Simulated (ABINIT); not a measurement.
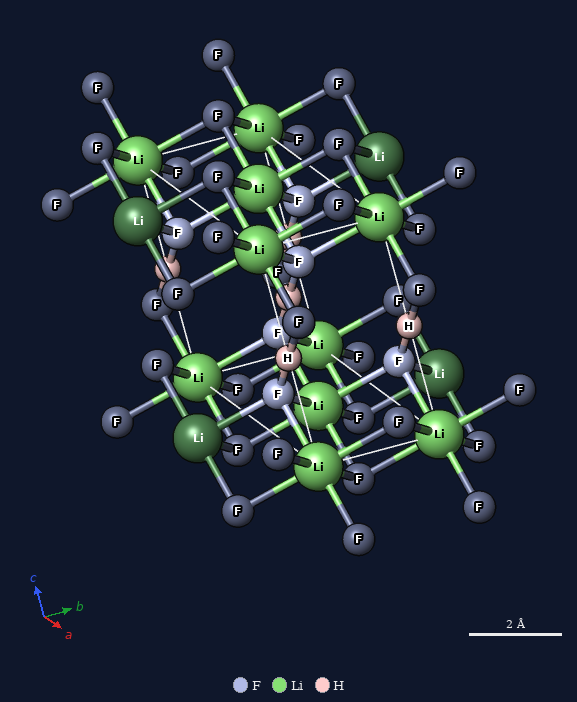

**Figure 1.** The structure (ball-and-stick view of the cell 2 times as large as that of the calculation, set on its symmetry axes, seen at an oblique angle; neighbours outside the cell are drawn fainter). An atom can appear more than once, as a periodic image. Near neighbours in the periodic cell (some may lie outside the picture): F has 1 H at 1.14 Å and 3 Li at 2.00 to 2.04 Å; Li has 6 F at 2.00 to 2.04 Å; H has 2 F at 1.14 Å.

## LiHF2: dielectric calculation (part 1 of 3)

LiHF2 (C2/m, 4 atoms in the cell), computed with Kohn-Sham DFT of a periodic cell, PBEsol, PseudoDojo NC SR PBEsol v0.4.1 standard, no spin polarisation (ABINIT 10.8.3).

The structure derives from a Materials Project entry.

Input
```
# Datasets
ndtset 3

# Pseudopotentials
pp_dirpath "./"
pseudos "F.upf, Li.upf, H.upf"

# Structure
acell 2.9741638842 2.9741638842 4.9028783678 Angstrom
rprim
     0.8565419053    -0.5160774792     0.0000000000
     0.8565419053     0.5160774792     0.0000000000
    -0.5154000998     0.0000000000     0.8569496701
ntypat 3
znucl 9 3 1
natom 4
typat 1 1 2 3
chkprim 0
chksymtnons 0
tolsym 1.0e-6
xred
   0.7901970000   0.7901970000   0.2492980000
   0.2098030000   0.2098030000   0.7507020000
            0.0            0.0            0.0
            0.0            0.0            1/2

# Plane-wave basis
ecut 979.609905 eV

# k points
ngkpt 8 8 4
nshiftk 1
shiftk 0.0 0.0 0.0

# Exchange and correlation
ixc -116133

# Bands and occupations
nband 9
occopt 1

# SCF cycle
nstep 80
diemac 6.0
nline 3
nnsclo 2

# Output
prteig 0
prtebands 0
prtwf 0
prtden 0
prtpot 0

# Dataset 1: ground state
kptopt1 1
tolvrs1 1.0e-15
prtwf1 1

# Dataset 2: derivatives of the wave functions by k
iscf2 -3
rfelfd2 2
rfdir2 1 1 1
getwfk2 1
kptopt2 2
nqpt2 1
qpt2 0.0 0.0 0.0
tolwfr2 1.0e-18
prtwf2 1

# Dataset 3: response at q = 0 to electric field
rfelfd3 3
rfdir3 1 1 1
getwfk3 1
getddk3 2
kptopt3 2
nqpt3 1
qpt3 0.0 0.0 0.0
tolvrs3 1.0e-11
```

File mrgddb.in
```
merged_DDB
LiHF2
2
runo_DS1_DDB
runo_DS3_DDB
```

File anaddb.abi
```
ddb_filepath "merged_DDB"
output_file "anaddb.abo"
outdata_prefix "ana"
asr 1
chneut 1
dipdip 1
dieflag 2
enunit 0
```

Run on 1 thread of Arm Neoverse V1, 24 GiB of memory available, shared host.

Launch command:
```bash
abinit run.abi > log 2>&1
mrgddb < mrgddb.in > mrgddb.log 2>&1
anaddb anaddb.abi > anaddb.log 2>&1
```

Log
```
.Version 10.8.3 of ABINIT
 DATASET    1 : space group C2/m (# 12); Bravais mC (1-face-center monocl.)
================================================================================
 Values of the parameters that define the memory need for DATASET  1.
     intxc =       0    ionmov =       0      iscf =       7    lmnmax =       5
     lnmax =       5     mgfft =      54  mpssoang =       3    mqgrid =    3001
     natom =       4  nloc_mem =       1    nspden =       1   nspinor =       1
    nsppol =       1      nsym =       4    n1xccc =    2501    ntypat =       3
    occopt =       1   xclevel =       2
       mpw =        2306          nfft =       55296          nkpt =          78
================================================================================
================================================================================

 DATASET    2 : space group C2/m (# 12); Bravais mC (1-face-center monocl.)
================================================================================
 Values of the parameters that define the memory need for DATASET  2 (RF).
     intxc =       0      iscf =      -3    lmnmax =       5     lnmax =       5
     mgfft =      54  mpssoang =       3    mqgrid =    3001     natom =       4
  nloc_mem =       1    nspden =       1   nspinor =       1    nsppol =       1
      nsym =       4    n1xccc =    2501    ntypat =       3    occopt =       1
   xclevel =       2
      nfft =       55296          nkpt =         132
================================================================================
================================================================================

 DATASET    3 : space group C2/m (# 12); Bravais mC (1-face-center monocl.)
================================================================================
 Values of the parameters that define the memory need for DATASET  3 (RF).
     intxc =       0      iscf =       7    lmnmax =       5     lnmax =       5
     mgfft =      54  mpssoang =       3    mqgrid =    3001     natom =       4
  nloc_mem =       1    nspden =       1   nspinor =       1    nsppol =       1
      nsym =       4    n1xccc =    2501    ntypat =       3    occopt =       1
   xclevel =       2
      nfft =       55296          nkpt =         132
================================================================================
================================================================================

--------------------------------------------------------------------------------
------------- Echo of variables that govern the present computation ------------
--------------------------------------------------------------------------------
 -outvars: echo values of preprocessed input variables --------
            acell      5.6203551947E+00  5.6203551947E+00  9.2650973438E+00 Bohr
              amu      1.89984032E+01  6.94100000E+00  1.00794000E+00
          chkprim           0
      chksymtnons           0
           diemac      6.00000000E+00
             ecut      3.60000000E+01 Hartree
           getddk1          0
           getddk2          0
           getddk3          2
           getwfk1          0
           getwfk2          1
           getwfk3          1
             iscf1          7
             iscf2         -3
             iscf3          7
                       outvar_i_n : Printing only first  50 k-points.
              ixc     -116133
           jdtset        1    2    3
                       outvar_i_n : Printing only first  50 k-points.
           kptopt1          1
           kptopt2          2
           kptopt3          2
         kptrlatt        8    0    0      0    8    0      0    0    4
          kptrlen      3.70603894E+01
            natom           4
            nband1          9
            nband2          9
            nband3          9
           ndtset           3
            ngfft          32      32      54
             nkpt1         78
             nkpt2        132
             nkpt3        132
            nline           3
           nnsclo           2
             nqpt1          0
             nqpt2          1
             nqpt3          1
            nstep          80
             nsym           4
           ntypat           3
        optdriver1          0
        optdriver2          1
        optdriver3          1
           prtden           0
        prtebands           0
           prteig           0
            prtwf1          1
            prtwf2          1
            prtwf3          0
           rfelfd1          0
           rfelfd2          2
           rfelfd3          3
            rprim      8.5654190530E-01 -5.1607747920E-01  0.0000000000E+00
                       8.5654190530E-01  5.1607747920E-01  0.0000000000E+00
                      -5.1540009980E-01  0.0000000000E+00  8.5694967010E-01
          spgroup          12
           tolsym      1.00000000E-06
           tolvrs1     1.00000000E-15
           tolvrs2     0.00000000E+00
           tolvrs3     1.00000000E-11
           tolwfr1     0.00000000E+00
           tolwfr2     1.00000000E-18
           tolwfr3     0.00000000E+00
            typat      1  1  2  3
                       outvars : Printing only first  50 k-points.
           xangst      3.3960853082E+00  2.7708289646E-16  1.0474305329E+00
                      -8.2803730815E-01  6.9576541550E-17  3.1540894669E+00
                       0.0000000000E+00  0.0000000000E+00  0.0000000000E+00
                      -1.2634720000E+00  1.5162069147E-34  2.1007599999E+00
            xcart      6.4176711327E+00  5.2361078849E-16  1.9793568431E+00
                      -1.5647637344E+00  1.3148060832E-16  5.9603652691E+00
                       0.0000000000E+00  0.0000000000E+00  0.0000000000E+00
                      -2.3876160478E+00  2.8652158190E-34  3.9698610561E+00
             xred      7.9019700000E-01  7.9019700000E-01  2.4929800000E-01
                       2.0980300000E-01  2.0980300000E-01  7.5070200000E-01
                       0.0000000000E+00  0.0000000000E+00  0.0000000000E+00
                      -1.1975715498E-17 -1.1975715498E-17  5.0000000000E-01
            znucl        9.00000    3.00000    1.00000

================================================================================

 chkinp: Checking input parameters for consistency, jdtset=   1.

 chkinp: Checking input parameters for consistency, jdtset=   2.

 chkinp: Checking input parameters for consistency, jdtset=   3.

================================================================================
== DATASET  1 ==================================================================

--- !DatasetInfo
iteration_state: {dtset: 1, }
dimensions: {natom: 4, nkpt: 78, mband: 9, nsppol: 1, nspinor: 1, nspden: 1, mpw: 2306, }
cutoff_energies: {ecut:  36.0, pawecutdg:  -1.0, }
electrons: {nelect:   1.80000000E+01, charge:   0.00000000E+00, occopt:   1.00000000E+00, tsmear:   1.00000000E-02, }
meta: {optdriver: 0, ionmov: 0, optcell: 0, iscf: 7, paral_kgb: 0, }
...

 Real(R)+Recip(G) space primitive vectors, cartesian coordinates (Bohr,Bohr^-1):
 R(1)=  4.8140697 -2.9005387  0.0000000  G(1)=  0.1038622 -0.1723818  0.0624664
 R(2)=  4.8140697  2.9005387  0.0000000  G(2)=  0.1038622  0.1723818  0.0624664
 R(3)= -4.7752321  0.0000000  7.9397221  G(3)=  0.0000000  0.0000000  0.1259490
 Unit cell volume ucvol=  2.2173096E+02 bohr^3
 Angles (23,13,12)=  1.16197186E+02  1.16197186E+02  6.21390048E+01 degrees

 getcut: wavevector=  0.0000  0.0000  0.0000  ngfft=  32  32  54
         ecut(hartree)=     36.000   => boxcut(ratio)=   2.10945

--- Pseudopotential description ------------------------------------------------
- pspini: atom type   1  psp file is ./F.upf
   9.00000   7.00000  180301                  znucl, zion, pspdat
12 -116133 2 -1 832                           pspcod,pspxc,lmax,lloc,mmax
     nproj     2     2     1

- pspini: atom type   2  psp file is ./Li.upf
   3.00000   3.00000  180301                  znucl, zion, pspdat
12 -116133 1 -1 1944                          pspcod,pspxc,lmax,lloc,mmax
     nproj     2     2     0

- pspini: atom type   3  psp file is ./H.upf
   1.00000   1.00000  180301                  znucl, zion, pspdat
12 -116133 1 -1 1180                          pspcod,pspxc,lmax,lloc,mmax
     nproj     2     1     0

   2.29699653E+02                                ecore*ucvol(ha*bohr**3)
--------------------------------------------------------------------------------

================================================================================

--- !BeginCycle
iteration_state: {dtset: 1, }
solver: {iscf: 7, nstep: 80, nline: 3, wfoptalg: 0, }
tolerances: {tolvrs: 1.00E-15, }
...

     iter   Etot(hartree)      deltaE(h)  residm     vres2
 ETOT  1  -56.497315219446    -5.650E+01 5.467E-01 6.556E+01
 ETOT  2  -56.973656077755    -4.763E-01 4.890E-02 1.525E+02
 ETOT  3  -57.001494906087    -2.784E-02 8.248E-06 6.771E+01
 ETOT  4  -57.017896104646    -1.640E-02 1.440E-06 8.498E+00
 ETOT  5  -57.020580337747    -2.684E-03 6.986E-07 1.126E-01
 ETOT  6  -57.020601459780    -2.112E-05 1.026E-08 3.542E-02
 ETOT  7  -57.020611849566    -1.039E-05 1.313E-09 6.360E-04
 ETOT  8  -57.020612021885    -1.723E-07 2.986E-11 4.342E-05
 ETOT  9  -57.020612034210    -1.233E-08 1.961E-12 1.884E-06
 ETOT 10  -57.020612034793    -5.828E-10 1.394E-13 1.076E-09
 ETOT 11  -57.020612034793    -2.203E-13 1.455E-16 6.423E-11
 ETOT 12  -57.020612034794    -4.761E-13 3.008E-18 7.675E-13
 ETOT 13  -57.020612034793     6.040E-13 9.921E-20 2.109E-14
 ETOT 14  -57.020612034793    -1.492E-13 1.470E-21 9.326E-16

 At SCF step   14       vres2   =  9.33E-16 < tolvrs=  1.00E-15 =>converged.

 Cartesian components of stress tensor (hartree/bohr^3)
  sigma(1 1)=  6.20069285E-05  sigma(3 2)=  0.00000000E+00
  sigma(2 2)=  1.02358927E-04  sigma(3 1)=  6.90533544E-05
  sigma(3 3)=  7.66185361E-06  sigma(2 1)=  0.00000000E+00

--- !ResultsGS
iteration_state: {dtset: 1, }
comment   : Summary of ground state results
lattice_vectors:
- [  4.8140697,  -2.9005387,   0.0000000, ]
- [  4.8140697,   2.9005387,   0.0000000, ]
- [ -4.7752321,   0.0000000,   7.9397221, ]
lattice_lengths: [   5.62036,    5.62036,    9.26510, ]
lattice_angles: [116.197, 116.197,  62.139, ] # degrees, (23, 13, 12)
lattice_volume:   2.2173096E+02
convergence: {deltae: -1.492E-13, res2:  9.326E-16, residm:  1.470E-21, diffor: null, }
etotal    :  -5.70206120E+01
entropy   :   0.00000000E+00
fermie    :  -9.55012401E-02
cartesian_stress_tensor: # hartree/bohr^3
- [  6.20069285E-05,   0.00000000E+00,   6.90533544E-05, ]
- [  0.00000000E+00,   1.02358927E-04,   0.00000000E+00, ]
- [  6.90533544E-05,   0.00000000E+00,   7.66185361E-06, ]
pressure_GPa:  -1.6871E+00
xred      :
- [  7.9020E-01,   7.9020E-01,   2.4930E-01,  F]
- [  2.0980E-01,   2.0980E-01,   7.5070E-01,  F]
- [  0.0000E+00,   0.0000E+00,   0.0000E+00, Li]
- [ -1.1976E-17,  -1.1976E-17,   5.0000E-01,  H]
cartesian_forces: # hartree/bohr
- [  1.46336619E-03,  -2.99002797E-21,  -9.77509602E-04, ]
- [ -1.46336619E-03,   2.99002797E-21,   9.77509602E-04, ]
- [ -0.00000000E+00,  -0.00000000E+00,  -0.00000000E+00, ]
- [ -0.00000000E+00,  -0.00000000E+00,  -0.00000000E+00, ]
force_length_stats: {min:   0.00000000E+00, max:   1.75981977E-03, mean:   8.79909886E-04, }
...

 Integrated electronic density in atomic spheres:
 ------------------------------------------------
 Atom  Sphere_radius  Integrated_density
    1        2.00000          7.13882871
    2        2.00000          7.13882871
    3        2.00000          2.29470763
    4        2.00000          4.82136126
================================================================================

 ----iterations are completed or convergence reached----

 Mean square residual over all n,k,spin=   18.900E-23; max=  14.701E-22
 reduced coordinates (array xred) for    4 atoms
       0.790197000000      0.790197000000      0.249298000000
       0.209803000000      0.209803000000      0.750702000000
       0.000000000000      0.000000000000      0.000000000000
      -0.000000000000     -0.000000000000      0.500000000000
 rms dE/dt=  7.2663E-03; max dE/dt=  1.4749E-02; dE/dt below (all hartree)
    1      -0.007044746912     -0.007044746912      0.014749067806
    2       0.007044746912      0.007044746912     -0.014749067806
    3       0.000000000000      0.000000000000      0.000000000000
    4       0.000000000000      0.000000000000      0.000000000000

 cartesian coordinates (angstrom) at end:
    1      3.39608530816867     0.00000000000000     1.04743053291678
    2     -0.82803730814582     0.00000000000000     3.15408946690986
    3      0.00000000000000     0.00000000000000     0.00000000000000
    4     -1.26347200003569     0.00000000000000     2.10075999991332

 cartesian forces (hartree/bohr) at end:
    1      0.00146336619176    -0.00000000000000    -0.00097750960165
    2     -0.00146336619176     0.00000000000000     0.00097750960165
    3     -0.00000000000000    -0.00000000000000    -0.00000000000000
    4     -0.00000000000000    -0.00000000000000    -0.00000000000000
 frms,max,avg= 7.1844341E-04 1.4633662E-03   0.000E+00  0.000E+00  0.000E+00 h/b

 cartesian forces (eV/Angstrom) at end:
    1      0.07524931510626    -0.00000000000000    -0.05026556472896
    2     -0.07524931510626     0.00000000000000     0.05026556472896
    3     -0.00000000000000    -0.00000000000000    -0.00000000000000
    4     -0.00000000000000    -0.00000000000000    -0.00000000000000
 frms,max,avg= 3.6943846E-02 7.5249315E-02   0.000E+00  0.000E+00  0.000E+00 e/A
 length scales=  5.620355194704  5.620355194704  9.265097343780 bohr
              =  2.974163884200  2.974163884200  4.902878367800 angstroms
 Fermi (or HOMO) energy (hartree) =  -0.09550   Average Vxc (hartree)=  -0.34672
 Eigenvalues (hartree) for nkpt=  78  k points:
 kpt#   1, nband=  9, wtk=  0.00391, kpt=  0.0000  0.0000  0.0000 (reduced coord)
  -1.56146   -0.85973   -0.80305   -0.29430   -0.10859   -0.10728   -0.10442   -0.10324
  -0.10010
 prteigrs : prtvol=0 or 1, do not print more k-points.

--- !EnergyTerms
iteration_state     : {dtset: 1, }
comment             : Components of total free energy in Hartree
kinetic             :  3.81129851314374E+01
hartree             :  1.73052788155508E+01
xc                  : -1.28922124873597E+01
Ewald energy        : -3.45370259616470E+01
psp_core            :  1.03593854321854E+00
local_psp           : -5.61734492286441E+01
non_local_psp       : -9.87212684734905E+00
total_energy        : -5.70206120347931E+01
total_energy_eV     : -1.55160989806099E+03
band_energy         : -8.27201914496472E+00
...

 Cartesian components of stress tensor (hartree/bohr^3)
  sigma(1 1)=  6.20069285E-05  sigma(3 2)=  0.00000000E+00
  sigma(2 2)=  1.02358927E-04  sigma(3 1)=  6.90533544E-05
  sigma(3 3)=  7.66185361E-06  sigma(2 1)=  0.00000000E+00

-Cartesian components of stress tensor (GPa)         [Pressure= -1.6871E+00 GPa]
- sigma(1 1)=  1.82430682E+00  sigma(3 2)=  0.00000000E+00
- sigma(2 2)=  3.01150361E+00  sigma(3 1)=  2.03161983E+00
- sigma(3 3)=  2.25419516E-01  sigma(2 1)=  0.00000000E+00

================================================================================
== DATASET  2 ==================================================================
```

Run time: the ABINIT run behind this (4 atoms in its input) took 11 min on one thread of Arm Neoverse V1. The machine was shared with other jobs, which can slow a run.
